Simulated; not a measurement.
# Si3N4 (P6_3/m): Pt_Si, q = +1, part 2 of 2

One charge state (+1) of a substitutional impurity in Si3N4 (P6_3/m), run in a cell of 126 host atoms with 1 Si taken out and 1 Pt put in.

Plane-wave PAW DFT, PBEsol; relaxation and single points of a defect supercell at fixed charge in a uniform background.

So far: Set-up; Relaxation, PBEsol.

## Step 2: Relaxation, PBEsol (continued)

Level of this step: plane-wave PAW DFT, PBEsol; relaxation of all atoms of a defect supercell at fixed charge in a uniform background; PAW set soft_1.

Relaxation path:

```csv
step,energy less that of the first step (eV),largest force component (eV/Å)
1,0.0000,8.0831
2,-5.2840,3.1236
3,-7.3173,2.3151
4,-7.7220,1.8024
5,-7.8305,0.6820
6,-7.8359,1.0313
7,-7.8501,0.2695
8,-7.8752,0.0396
9,-7.8759,0.0424
10,-7.8761,0.0245
11,-7.8761,0.0044
```

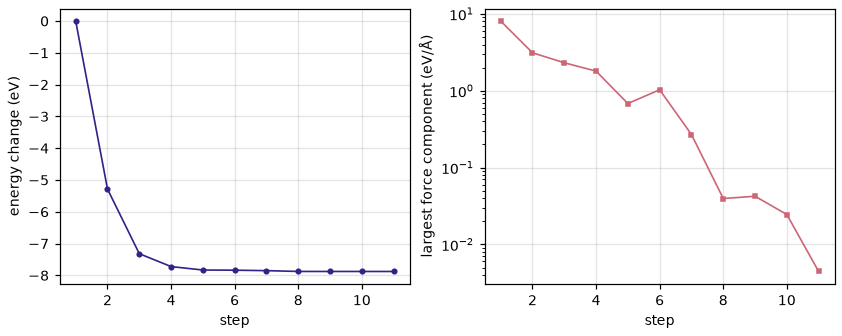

Energy and largest force along the relaxation.

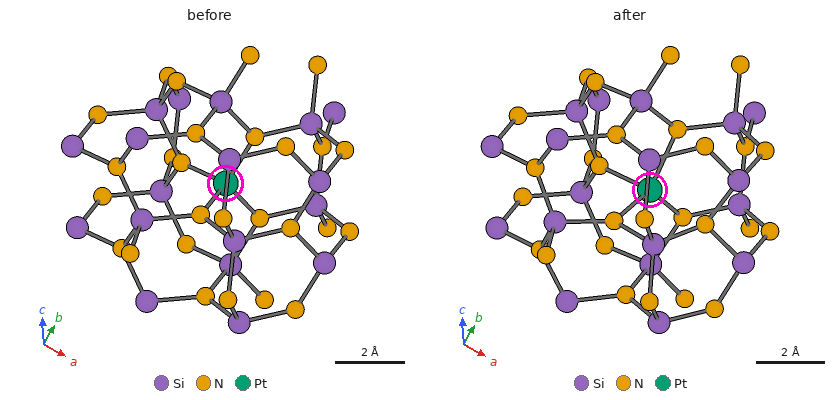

Before and after: the atoms that start within 5 Å of the centre. Pt44, which moves most, is ringed if it is among them.

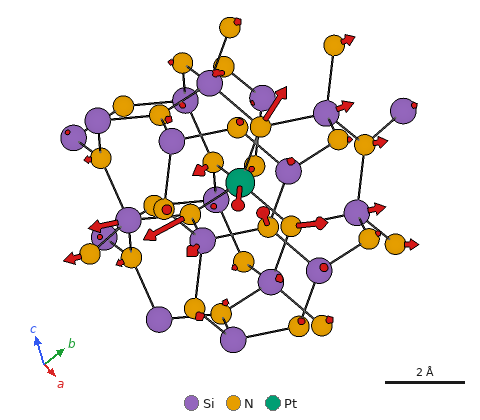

Displacements in the relaxation from the typed sites near the centre, exaggerated, the mean shift taken out; the longest in the cell stands for 0.35 Å.

The atoms that moved most (Å, from the sites as typed, ahead of the random displacement, the mean shift of all atoms taken out):

```
atom      dx      dy      dz  length
Pt44   0.342   0.057   0.002   0.347
 N62   0.233  -0.243  -0.002   0.337
N113  -0.223   0.144   0.120   0.291
 N71  -0.218   0.143  -0.118   0.286
 N83  -0.253  -0.094   0.000   0.270
Si52   0.025  -0.214   0.000   0.215
Si56   0.143  -0.046  -0.001   0.150
 N67   0.109  -0.083   0.001   0.137
```

The largest force component ends at 0.0044 eV/Å, within the tolerance of 0.02 eV/Å. The energy fell by 7.88 eV, counted from the randomly displaced start.

Neighbours of Pt44 at the end:

| atom | distance (Å) |
| --- | --- |
| N62 | 1.854 |
| N71 | 1.978 |
| N113 | 1.978 |
| N67 | 2.011 |
| N83 | 2.495 |
| Si56 | 2.820 |
| Si86 | 2.953 |
| Si2 | 2.956 |

## Step 3: Levels and charges at this geometry

The relaxed structure is kept and the sampling changed to a 2×2×2 shifted mesh. This run also reports how far each state near the gap is spread, and the spin density at the nuclei.

The sampling is now a 2×2×2 shifted mesh.

File qp1_M1.point/input.yaml:

```yaml
crystal:
  checkpoint: "../qp1_M1.relax.run"
  host: checkpoint
total_charge: 1
basis:
  ecutwfc: 420
  xc_grid: 2
hamiltonian:
  xc: pbesol
  pseudopotentials: { kind: paw, paw: { folder: soft_1 }, xc_functional: pbe }
kpoints:
  mp_grid: { grid: [2, 2, 2], shift: [0.5, 0.5, 0.5] }
magnetization:
  spin_polarized: true
  initial_magnetization: 1
  spin_locking: { lock_magnetization: hard }
scf:
  occupations: { method: fermi_dirac, width: 0.01 }
  max_iter: 80
output:
  forces: true
  eigenvalues: true
  charged_corrections:
    epsilon: [4.29, 4.29, 4.37]
    static_epsilon: [8.29, 8.29, 8.25]
    defect_position: [0.352834, 0.473222, 0.583333]
  eigenstates: { localisation: true }
  populations: true
  efg: {}
checkpoint:
  read: "../qp1_M1.relax.run"
  write: "../qp1_M1.point.run"
  compress: false
  write_wavefunctions: false
  write_every: 100000
```

On the command line:

```
$ dft run input.yaml --threads 4 --pin off --max-ram 15073MiB --backend cpu --events-out ev --progress --plain --runs-dir out
```

Numbers of over 12 decimals in the logs are rounded to 6 here.

The log of the run:

```text
[...]
crystal.checkpoint: the structure is that of <dir>, a `relax` run, at its step 11: its result, under pbesol at a charge of 1 e; 126 atoms read, 0 with a starting moment; crystal.structure_sha256 for this input is
Pt: output.efg is read without spin–orbit coupling, which moves field gradients at and beside such atoms by some per cent and up to a factor of two; PAW files take it under magnetization.noncollinear and magnetization.spin_orbit
[...]
Crystal: 126 atoms, lattice volume = 1318.628 Å³
Basis set: ecut = 420 eV, 25805 PW (Γ), exchange–correlation on 180×180×120 points (8 copies of the dense FFT grid, shifted against one another)
Bands: 421, of which v1, the nominal top of the filled ones, is band 295 counted from 1 (294 counted from 0)
Symmetry: 1 space group operations
[...]
k-points: 4 of 8 (time reversal used)
[...]
Stability of the state it starts from, as read at its close in the collinear treatment: not read negative (Ritz values of 1 − χ₀K, real part plus size of imaginary part, from 1.1 to 1.8, by its mixing steps under no symmetry); [...]
Starting moments: Σ|m| = 1 μB on 126 of 126 sites; this step starts from the density that it was given
[...]
iter 1 solved again at ethr=6.67e-8 eV; its pass at ethr=3.10e-3 eV (dr2=3.93e-4 eV) is discarded
[...]
SCF iter   8: F=-72728.659033 eV  HF=-72728.659033 eV  |F-HF|=1.46e-11  |Δ(HF+E_count)|=   5.15e-9  Δρ=1.89e-7 (↑1.74e-7 ↓1.89e-7)  dr2=2.01e-9  dr2_m=6.15e-11  M=1.000 μB ∫|m|=1.080 μB  ethr=1.00e-12  ⟨swp⟩=2.5  Hψ=5760  notcnv=0
SCF 1 converged in 8 iterations: F = -72728.659033 eV  dr2 = 2.01e-9
[...]
SCF converged after 8 iterations
[...]
Magnetization: 1.0000 μB (295.0000 up, 294.0000 down)
Absolute magnetization: 1.0810 μB (∫|ρ↑−ρ↓|, with the PAW one-centre terms)
[...]
Per-site moments (μB) at R_I (Å): [(9.030782270362986e-5, 0.714018), (0.00105288, 0.712166), (7.409146956460814e-5, 0.712118), [... 123 left out ...]
Free energy (F): -72728.659033 eV
[...]
Internal energy: -72728.659033 eV  (E = F + TS)
E sigma→0 (E₀):  -72728.659033 eV
Fermi energy:    8.586936 (↑ 8.746985, ↓ 8.451059) eV
[...]
--- Forces (eV/Å), atoms counted from 1 ---
  atom   1  Si    -0.00192207    -0.00367074    -0.00166551
  atom   2  Si     0.00041951    -0.00160020    -0.00319906
  [... 41 atoms left out ...]
  atom  44  Pt    -0.01525799     0.00503503    -0.00774142
  [... 4 atoms left out ...]
  atom  49  Si     0.00059236    -0.00110061     0.00094784
  [... 12 atoms left out ...]
  atom  62  N      0.00776476    -0.00435992    -0.00270246
  [... 4 atoms left out ...]
  atom  67  N      0.00111830     0.00296869    -0.00396986
  [... 3 atoms left out ...]
  atom  71  N     -0.00139467    -0.00710930     0.00055695
  [... 11 atoms left out ...]
  atom  83  N     -0.00197622    -0.00313032     0.00184410
  [... 2 atoms left out ...]
  atom  86  Si     0.00046177    -0.00052352     0.00469959
  [... 4 atoms left out ...]
  atom  91  Si     0.00043508    -0.00265994    -0.00065288
  [... 21 atoms left out ...]
  atom 113  N      0.00963412    -0.00764799     0.00310448
  [... 13 atoms left out ...]
  max |Σ_I F_I| component: 2.88e-5 eV/Å
--- PAW observables at the nuclei: V_zz in 10²¹ V/m², potentials from the cell's mean, atoms counted from 1 ---
  [... 2 lines on atoms farther from the defect left out ...]
  atom   2  Si V_zz =    +0.742050   η = 0.9909   by run symmetry: allowed
            electrostatic potential = -1359.906267 V   contact ρ = 12820.666037 e/Å³   contact ρ_s (e/Å³): all electrons +0.061047, valence +0.062288
  [... 82 lines on atoms farther from the defect left out ...]
  atom  44  Pt V_zz =   -25.085809   η = 0.4769   by run symmetry: allowed
[...]
atom  49  Si V_zz =    +0.739930   η = 0.9248   by run symmetry: allowed
[...]
atom  62  N  V_zz =    -2.311078   η = 0.9355   by run symmetry: allowed
[...]
atom  67  N  V_zz =    +7.154244   η = 0.9002   by run symmetry: allowed
[...]
atom  71  N  V_zz =    +6.434168   η = 0.9503   by run symmetry: allowed
[...]
atom  83  N  V_zz =    -1.775863   η = 0.9401   by run symmetry: allowed
[...]
atom  86  Si V_zz =    +0.746935   η = 0.9795   by run symmetry: allowed
[...]
atom  91  Si V_zz =    +0.736499   η = 0.9331   by run symmetry: allowed
[...]
atom 113  N  V_zz =    +6.381852   η = 0.9536   by run symmetry: allowed
[...]
F Makov-Payne    = n/a  (the rows are of the electrons' constant alone; dft place-levels tells what screens the charge)
[...]
--- Band table (eV; the first three rows and the last of 8) ---
[...]
[... further k-points left out ...]
--- Löwdin populations: 126 sites ---
  site symbol       q [e]    m [muB]
     0     Si      2.6404     0.0001
     1     Si      2.6792     0.0015
  [... 41 atoms left out ...]
    43     Pt     16.6519     0.3040
  [... 4 atoms left out ...]
    48     Si      2.6560    -0.0005
  [... 12 atoms left out ...]
    61      N      5.7522     0.1056
  [... 4 atoms left out ...]
    66      N      5.7846     0.1220
  [... 3 atoms left out ...]
    70      N      5.8039     0.1300
  [... 11 atoms left out ...]
    82      N      5.8417     0.0066
  [... 2 atoms left out ...]
    85     Si      2.6797     0.0015
  [... 4 atoms left out ...]
    90     Si      2.6559    -0.0005
  [... 21 atoms left out ...]
   112      N      5.8048     0.1309
  [... 13 atoms left out ...]
  spilling = 0.013762 (of n_electrons = 589.000000)
```

It took 9 min on 4 threads of Arm Neoverse V1, shared host; peak memory 10 GiB; 36 min of CPU time.

The column dr2 measures how far the density is from self-consistency, as an energy; F and HF (Harris–Foulkes) agree once it is small.

Under PBEsol at a 2×2×2 shifted mesh the largest force component on this structure is 0.02 eV/Å.

From eigenstates.tsv, first k-point; energies on the run's zero. The participation number counts the atoms that a state is spread over, of 126; bands count from 0.

| spin | band | energy (eV) | occupation | participation | largest share on | share |
| --- | --- | --- | --- | --- | --- | --- |
| down | 288 | 7.801 | 1.00 | 30.9 | N107 | 0.11 |
| down | 289 | 7.828 | 1.00 | 57.5 | N23 | 0.05 |
| down | 290 | 7.894 | 1.00 | 37.5 | N71 | 0.07 |
| down | 291 | 7.979 | 1.00 | 31.5 | N105 | 0.07 |
| down | 292 | 8.011 | 1.00 | 66.5 | N113 | 0.03 |
| down | 293 | 8.070 | 1.00 | 46.4 | N64 | 0.05 |
| down | 294 | 8.749 | 0.00 | 7.0 | Pt44 | 0.31 |
| down | 295 | 9.187 | 0.00 | 5.5 | Pt44 | 0.34 |
| down | 296 | 9.805 | 0.00 | 5.0 | Pt44 | 0.39 |
| down | 297 | 12.800 | 0.00 | 73.0 | Si59 | 0.05 |
| down | 298 | 12.887 | 0.00 | 81.6 | Si101 | 0.03 |
| up | 289 | 7.814 | 1.00 | 58.9 | N23 | 0.04 |
| up | 290 | 7.857 | 1.00 | 38.5 | N24 | 0.06 |
| up | 291 | 7.969 | 1.00 | 32.7 | N105 | 0.07 |
| up | 292 | 7.992 | 1.00 | 60.3 | N23 | 0.04 |
| up | 293 | 8.057 | 1.00 | 46.1 | N63 | 0.06 |
| up | 294 | 8.431 | 1.00 | 8.6 | Pt44 | 0.27 |
| up | 295 | 9.066 | 0.00 | 5.5 | Pt44 | 0.34 |
| up | 296 | 9.697 | 0.00 | 5.0 | Pt44 | 0.38 |
| up | 297 | 12.796 | 0.00 | 72.2 | Si59 | 0.05 |
| up | 298 | 12.883 | 0.00 | 81.5 | Si14 | 0.03 |
| up | 299 | 12.969 | 0.00 | 94.1 | Si55 | 0.02 |

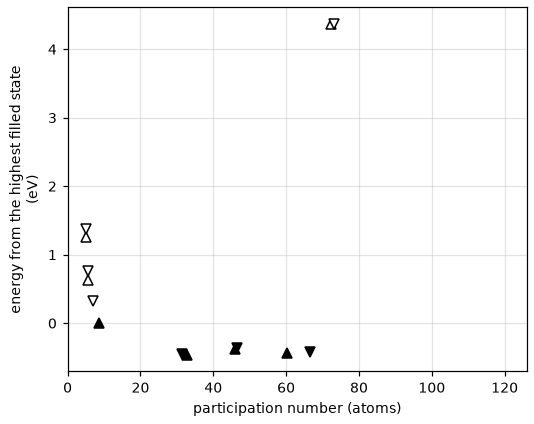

States next to the filling edge at the first k-point: energy against spread. Filled marks are occupied, open marks empty; triangles up and down are the spins.

Under PBEsol at the first k-point of a 2×2×2 shifted mesh, the highest filled state is spin up, spread over 9 of 126 atoms, and the lowest empty one, 0.32 eV above it, is spin down, spread over 7 of 126 atoms.

Valence electrons by atom (Löwdin), nearest atoms first, with the excess over far atoms of the same element, which can also hold differences between inequivalent host sites (the log counts sites from 0):

| atom | distance from the centre (Å) | electrons | excess |
| --- | --- | --- | --- |
| Pt44 | 0.34 | 16.652 | - |
| N67 | 1.71 | 5.785 | -0.116 |
| N71 | 1.93 | 5.804 | -0.097 |
| N113 | 1.94 | 5.805 | -0.096 |
| N62 | 2.06 | 5.752 | -0.148 |
| N83 | 2.82 | 5.842 | -0.059 |
| Si2 | 2.93 | 2.679 | 0.041 |
| Si86 | 2.93 | 2.680 | 0.041 |

The largest moments in the atoms' spheres: Pt44 0.22, N113 0.08, N71 0.08, N67 0.08, N62 0.06, N76 0.02 μB.

Contact couplings A = (2/3) μ0 ge μB gN μN ρs / (2S h), for each element's most abundant magnetic isotope:

```
atom  isotope  distance from the centre (Å)  contact spin density (e/Å³)  A (MHz)
Pt44    195Pt                          0.34                        -2.49   -359.4
Si47     29Si                          3.18                       0.0819    -10.8
Si89     29Si                          3.18                       0.0806    -10.6
Si86     29Si                          2.93                       0.0611     -8.1
 Si2     29Si                          2.93                       0.0610     -8.0
 N62      14N                          2.06                        0.142      6.8
Si52     29Si                          3.21                       0.0433     -5.7
Si91     29Si                          3.04                      -0.0345      4.5
Si49     29Si                          3.04                      -0.0344      4.5
 N76      14N                          4.55                       0.0717      3.4
```

## Step 4: Results

```json
{
  "charge": "+1",
  "total moment": "1.00 μB, locked in the input",
  "energy gained in the first finished relaxation of this state as set up": "7.88 eV, from the randomly displaced start",
  "largest displacement from the ideal sites": "0.35 Å",
  "neighbours of Pt44": "N 1.85, N 1.98, N 1.98, N 2.01, N 2.49, Si 2.82 Å",
  "correction by place-levels, image charge and alignment (PBEsol)": "0.37 eV",
  "move of Pt44 off its site": "0.35 Å",
  "highest filled state at the first k-point": "spin up, spread over 9 of 126 atoms",
  "lowest empty state at the first k-point": "0.32 eV above it, spin down, spread over 7 of 126 atoms",
  "largest moment in an atom's sphere": "0.22 μB on Pt44",
  "largest contact hyperfine coupling": "-359 MHz (195Pt, Pt44)"
}
```

What this shows: At charge +1 the cell relaxes by 7.88 eV from its start (a figure that depends in part on that start) in its first finished relaxation; after the last one (PBEsol) atoms stand up to 0.35 Å from the ideal sites; at the first k-point the highest filled state is spread over 9 of 126 atoms and the lowest empty one lies 0.32 eV above it. place-levels (PBEsol) holds charge +1 at 1 μB (lowest) and 3 μB (0.79 eV over the lowest), and puts (+1/0) at 0.31 eV above the valence top, with a gap of 4.19 eV. The energy fell by 7.876 eV from the randomly displaced start; against the sites as typed, Pt44 ends farthest off, by 0.35 Å, once the mean shift is taken out. Against a neutral run at the same places, place-levels reads the difference in charge as narrow (1.40 Å where it is widest against the cell, wide from 1.51 Å); the carrier so read can be that of either run. What this leaves open: the images are only 8.7 Å apart; PBEsol makes the gap too small and tends to spread out bound carriers; spin–orbit coupling, which can matter with heavy atoms, is left out.

[Logs are printed without paths, hosts, clocks, repeated set-up lines and the standing remarks that a program may print on its own settings, such as how far it seeks lower states.]

[Hosts, paths, dates, database ids (printed as entryN), source tags and the programs' standing remarks are cut or masked in the printed files.]

[A defect's name tells the site on which it was built; relaxed atoms can leave that site.]

[For some hosts the program warned that the k-mesh of the response run may be too coarse for force constants and the static dielectric constant; such warnings are not shown here.]
